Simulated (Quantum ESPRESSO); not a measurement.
# Zone-centre vibrations of PbS

Galena (PbS) in the cubic space group Fm3̄m, a = 5.914 Å. The modes were computed with vdW-DF-cx in Quantum ESPRESSO (a plane-wave cutoff of 544 eV and 12 × 12 × 12 k-points), at the computed lattice constants. Each line is drawn with a width of 4 cm⁻¹, chosen for the plot; the lines are those of transverse modes, and the longitudinal ones of polar modes lie higher.

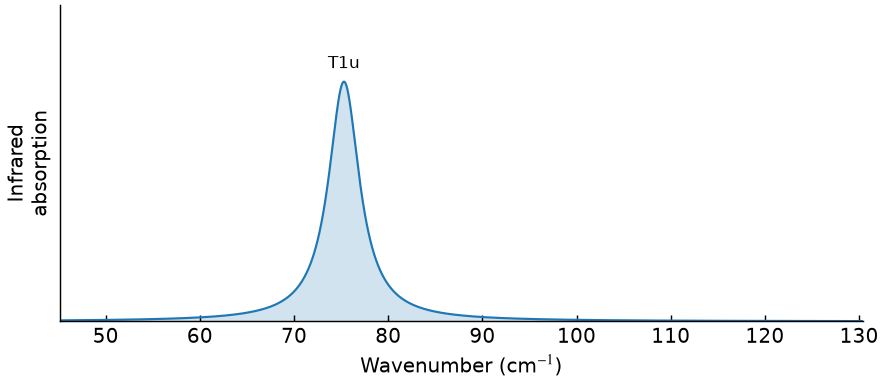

With two atoms in the primitive cell there are 3 optical modes. The two transverse ones lie at 75.3 cm⁻¹; the longitudinal one is lifted by its electric field.

The lowest polar modes of PbS at the zone centre depend strongly on volume, functional and k-points, so their values here are no measure of the real ones.

Measured cost of this study's runs, whether or not they are used above (vdW-DF-cx, PbS, 2 atoms, k-mesh 12×12×12, cutoff 40 Ry), on shared hosts:

| program | run | hardware | wall time |
| --- | --- | --- | --- |
| Quantum ESPRESSO's pw.x | SCF | 4 MPI ranks of AMD EPYC 9R45 (Zen 5) | 30 s |
| Quantum ESPRESSO's ph.x | phonons by linear response | 4 MPI ranks of AMD EPYC 9R45 (Zen 5) | 2.5 min |
| Quantum ESPRESSO's dynmat.x | zone-centre modes, IR and Raman | 1 thread of AMD EPYC 9R45 (Zen 5) | 0.63 s |

Each time is that of one step. Some steps read the files of earlier runs, which need not all be listed here.

[This study's Quantum ESPRESSO runs used version 7.5.]
